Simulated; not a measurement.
## Single-point calculation, with input and output: SrTiO$_{3}$

- system: SrTiO$_{3}$ (Cmmm, 5 atoms in the cell)
- method: DFT PBE, scalar-relativistic, plane waves, PAW, no spin polarisation

The structure derives from an entry of the Crystallography Open Database. It belongs to a series of runs on one base structure; here: band edges of the strained film's bulk. Figures and captions count atoms from 1; the log counts them from 0 in places.

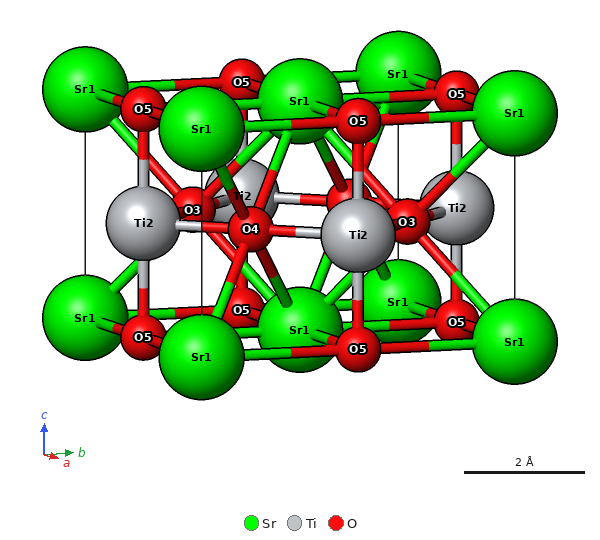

**Figure 1.** The input geometry (ball-and-stick view of the cell 2 times as large as that of the calculation, set on its symmetry axes, seen slightly off an axis; atoms are numbered from 1 in the order of the input).

### Input
```yaml
crystal:
  lattice:
    - [3.8677060746, 0.0, 0.0]
    - [0.0, 5.469762386, 1.58238e-05]
    - [0.0, -2.7348729686, 2.8151361309]
  atoms:
    - { symbol: Sr, position: [0.0, 0.0, 0.0] }
    - { symbol: Ti, position: [0.5, 0.5, 0.0] }
    - { symbol: O, position: [0.5, 0.0, 0.5] }
    - { symbol: O, position: [0.5, 0.5, 0.5] }
    - { symbol: O, position: [0.0, 0.5, 0.0] }
basis:
  ecutwfc: 420
kpoints:
  mp_grid: { grid: [7, 5, 9] }
  band_path: { path: [VBM, CBM], npoints: 2 }
hamiltonian:
  xc: pbe
scf:
  occupations: { method: gaussian, width: 0.02 }
output:
  forces: true
  stress: true
  eigenvalues: true
```

Launched with:
```bash
dft run input.yaml --threads 4 --pin off --max-ram 10240MiB --backend cpu --events-out ev --progress --plain --runs-dir out
```

### The program's output
```
Warning: 4 symmetry operations that the atoms keep within the bar at which the run's group was sought (crystal.symmetry.tolerance 1.0e-5, or twice it) were not taken beside the 4 unitary ones that the detection took (of a slab, those that keep its plane). If the more symmetric cell is meant, write the vectors of crystal.lattice to more decimals, or, with the positions in fractional coordinates, give it by lengths and angles (which lays the cell in the standard orientation, to which the deck's other Cartesian keys then refer), with the lengths that are meant to be equal typed equal, the angles likewise, and each angle that the symmetry fixes typed at its exact value (of a frozen-density pass: in the run whose state it reads). The detection then takes those 4 too, where the atoms keep them as a group. The lattice (crystal.lattice as typed, or as saved on a frozen-density pass laid at its state's geometry) misses each of them by more than the tolerance, the farthest off changing a squared length by the fraction 1.2e-5. The run does not impose them: its cell is that one, or, where this deck is also told that its lattice was moved onto its group, that cell laid onto the operations that were taken. If the cell is strained on purpose, what lies past the tolerance is rightly left out.
Engine: dft, x86_64-unknown-linux-gnu
Pseudopotentials: kind: paw
Pseudopotential: Sr, paw, valence charge 10, recommended cutoff 420 eV (normal), Sr.paw
Pseudopotential: Ti, paw, valence charge 12, recommended cutoff 420 eV (normal), Ti.paw
Pseudopotential: O, paw, valence charge 6, recommended cutoff 420 eV (normal), O.paw
Functional definition: PBE
  parameter kappa = 0.804
  parameter beta = 0.06672455060314922
  exchange = pbe_x(kappa = kappa, mu = beta*pi^2/3)
  correlation = pbe_c(beta = beta)
Crystal: 5 atoms, lattice volume = 59.556 Å³
Basis set: ecut = 420 eV, 1189 PW (Γ), exchange–correlation on 54×80×54 points (8 copies of the dense FFT grid, shifted against one another)
Bands: 25, of which v1, the nominal top of the filled ones, is band 20 counted from 1 (19 counted from 0)
Symmetry: 4 space group operations
k-points: 92 of 315
Non-local potential: Sr, projectors of the file, l = 0: 3, l = 1: 2, l = 2: 2
Non-local potential: Ti, projectors of the file, l = 0: 3, l = 1: 2, l = 2: 3, l = 3: 1
Non-local potential: O, projectors of the file, l = 0: 2, l = 1: 2, l = 2: 1
PAW form: soft (Blöchl's): semilocal exchange-correlation on the pseudo side does not see the compensation charge
PAW one-centre angular grid: Sr, 110 points (default); XC on 64 Gauss nodes
PAW one-centre angular grid: Ti, 590 points (default); XC on 64 Gauss nodes
PAW one-centre angular grid: O, 110 points (default); XC on 64 Gauss nodes
Initial density: superposition of atomic densities (neutral atoms: chi_scale 0, normalization atom), corrected by the library's trained network
Initial wavefunctions: pseudopotential atomic-orbital guess
Functional: x = pbe(κ = 0.804, μ = 0.2195149727645171), c = pbe(β = 0.06672455060314922)
SCF iter   1: F=—  HF=-7754.441886 eV  |F-HF|=—  |Δ(HF+E_count)|=         —  Δρ=2.00e-3  dr2=1.35e-3  ethr=1.77e-3  ⟨swp⟩=7.4  Hψ=12396  notcnv=0
preconditioner: auto → Resta (q_TF=auto, 2.553 Å⁻¹)  ε∞=5.6  [insulator: Δε(μ)=1.881 eV  Ē_g=12.248 eV  σ=0.020 eV  W_gap=1.00  n_scr=18 (ndim 8)  ℏωp=26.4 eV  f_vac=0.000  D(μ)=0.00/eV (n_scr^D=0)  ε∞_Penn≈5.6]
SCF iter   2: F=—  HF=-7754.444408 eV  |F-HF|=—  |Δ(HF+E_count)|=   2.52e-3  Δρ=9.40e-4  dr2=2.11e-4  ethr=3.37e-6  ⟨swp⟩=3.3  Hψ=5262  notcnv=0  defer=40
SCF iter   3: F=—  HF=-7754.444532 eV  |F-HF|=—  |Δ(HF+E_count)|=   1.23e-4  Δρ=2.25e-4  dr2=1.89e-5  ethr=5.28e-7  ⟨swp⟩=2.5  Hψ=3260  notcnv=0  defer=40
SCF iter   4: F=—  HF=-7754.444349 eV  |F-HF|=—  |Δ(HF+E_count)|=   1.83e-4  Δρ=5.01e-5  dr2=2.08e-6  ethr=4.72e-8  ⟨swp⟩=2.0  Hψ=3787  notcnv=0  defer=40
SCF iter   5: F=—  HF=-7754.444349 eV  |F-HF|=—  |Δ(HF+E_count)|=   1.60e-7  Δρ=2.08e-5  dr2=4.29e-7  ethr=5.20e-9  ⟨swp⟩=1.8  Hψ=2312  notcnv=0  defer=40
SCF iter   6: F=-7754.444349 eV  HF=-7754.444349 eV  |F-HF|=2.55e-8  |Δ(HF+E_count)|=   7.36e-8  Δρ=5.46e-6  dr2=3.55e-8  ethr=2.50e-10  ⟨swp⟩=8.7  Hψ=10414  notcnv=0
SCF 1 converged in 6 iterations: F = -7754.444349 eV  dr2 = 3.55e-8
  greatest PAW one-centre occupation: 0.999 electrons in one spin orbital (limit 2), on the Ti atom at site 1 (counted from 0), in its partial waves of l = 0
NSCF: frozen V_eff on 80 k-points
NSCF: frozen V_eff on 80 k-points
NSCF: frozen V_eff on 80 k-points
NSCF: frozen V_eff on 80 k-points
NSCF: frozen V_eff on 80 k-points
NSCF: frozen V_eff on 80 k-points
NSCF: frozen V_eff on 32 k-points
NSCF: frozen V_eff on 14 k-points
NSCF: frozen V_eff on 14 k-points
NSCF: frozen V_eff on 14 k-points
NSCF: frozen V_eff on 14 k-points
NSCF: frozen V_eff on 7 k-points
NSCF: frozen V_eff on 3 k-points
SCF converged after 6 iterations
Free energy (F): -7754.444349 eV
Harris-Foulkes:  -7754.444349 eV  (|F-HF|=2.55e-8)
Internal energy: -7754.444349 eV  (E = F + TS)
E sigma→0 (E₀):  -7754.444349 eV
Fermi energy:    10.887723 eV
--- Per-component energies (eV) ---
  E_band       = -204.819552
  E_kinetic    = 1048.576400
  E_local      = -2384.642766  (includes V_loc(G=0)·N_el)
  E_nonlocal   = 348.050596
  E_hartree    = 835.043083
  E_xc         = -496.682533
  E_vxc        = -572.541498  (∫ρ·V_xc dr)
  E_paw        = -4213.761765  (= ΣΔE_a)
  E_vpaw       = -314.352085  (= ΣTr[D̂ρ^β])
  E_aug_tail   = 0.007532  (compensation charges beyond the density's cutoff)
  E_ewald      = -2891.034896
  E_smearing   = -0.000000  (= −TS)
  E_closure    = 0.000000  (closes the sum)
  Σ components = -7754.444349   (vs F -7754.444349, Δ=0.00e0)
--- Forces (eV/Å), atoms counted from 1 ---
  atom   1  Sr     0.00000000     0.00000000     0.00000000
  atom   2  Ti     0.00000000     0.00000000     0.00000000
  atom   3  O      0.00000000     0.00000000     0.00000000
  atom   4  O      0.00000000     0.00000000     0.00000000
  atom   5  O      0.00000000     0.00000000     0.00000000
  max |Σ_I F_I| component: 0.00e0 eV/Å
--- Stress (GPa, compression-positive) ---
        6.749245       0.000000       0.000000
        0.000000       6.508016      -0.000438
        0.000000      -0.000438      -0.100137
  P = ⅓ Tr σ = 4.3857 GPa (43.857 kbar)
--- Band table (eV; the first three rows and the last of 92) ---
  k-point 0: bands = ["-46.4014", "-22.7208", "-22.6744", "-22.6699", "-22.6478", "-7.4292", "-6.4747", "-6.4039", "-4.7384", "-4.7098", "-4.7038", "7.1018", "7.2104", "7.2324", "8.7428", "8.8561", "8.8592", "9.5786", "9.6534", "9.7238", "11.8366", "11.8544", "11.9324", "14.2778", "14.3911"]
  k-point 1: bands = ["-46.4011", "-22.7424", "-22.6772", "-22.6738", "-22.6287", "-7.4267", "-6.4543", "-6.4225", "-4.6930", "-4.6848", "-4.6114", "6.8476", "7.1348", "7.2168", "8.2456", "8.5761", "8.8450", "9.0974", "9.4395", "9.4642", "12.1620", "12.1803", "12.3311", "14.5914", "14.8524"]
  k-point 2: bands = ["-46.4004", "-22.7641", "-22.6956", "-22.6721", "-22.6139", "-7.3834", "-6.4650", "-6.3872", "-4.6645", "-4.5511", "-4.4400", "6.3069", "6.8100", "7.1855", "7.2116", "8.0295", "8.4264", "8.6677", "9.0455", "9.3016", "12.7481", "12.8064", "13.1039", "14.9631", "16.0853"]
  k-point 91: bands = ["-46.3991", "-22.7858", "-22.7038", "-22.6590", "-22.6407", "-7.1304", "-6.4544", "-6.3048", "-4.7011", "-4.4190", "-4.3136", "5.6005", "5.9141", "6.4288", "6.9178", "7.1391", "8.0878", "8.5982", "8.6745", "9.5028", "13.2500", "13.8429", "14.0008", "15.5044", "17.5936"]
```

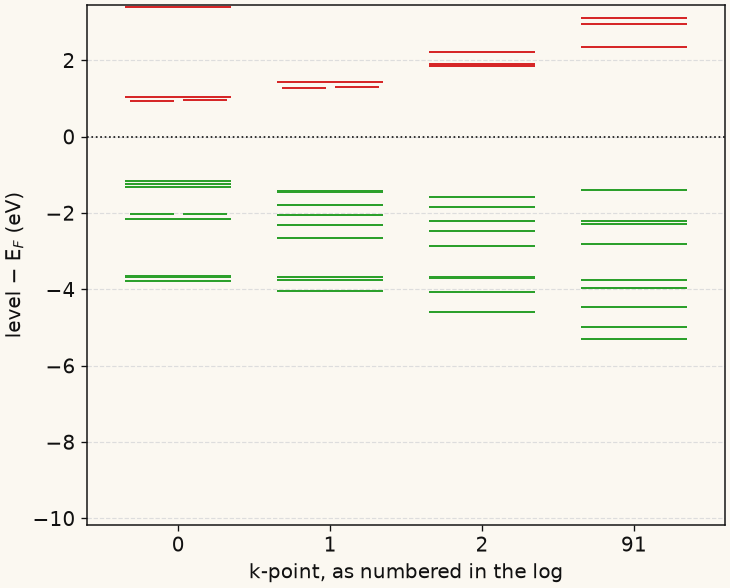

**Figure 2.** Kohn–Sham levels near the Fermi level (dotted) at the few k-points that the log prints; levels within 0.02 eV of each other stand side by side. Among these points the highest filled and lowest empty levels are 2.11 eV apart; the gap on the full mesh, 1.90 eV, has an edge at a point that isn't printed.

### Key numbers

| quantity | value |
| --- | --- |
| outcome | converged |
| space group (tolerance 0.01 Å) | Cmmm (65) |
| electrons treated | 40 |
| free energy | −7754.4443 eV |
| Fermi energy | 10.888 eV |
| gap on the k-point mesh | 1.90 eV |
| gap on the band path | 1.81 eV |
| pressure | 4.39 GPa |
| largest force (length of the vector) | under 0.001 eV/Å |
| hardware | 4 threads of Intel Xeon @ 2.90GHz (Ice Lake), 32 GiB of memory available, shared host |
| wall time | 6.9 s (CPU time 25 s) |
| peak memory | 0.49 GiB |

Warnings of the run: near-symmetries of the structure were not used.
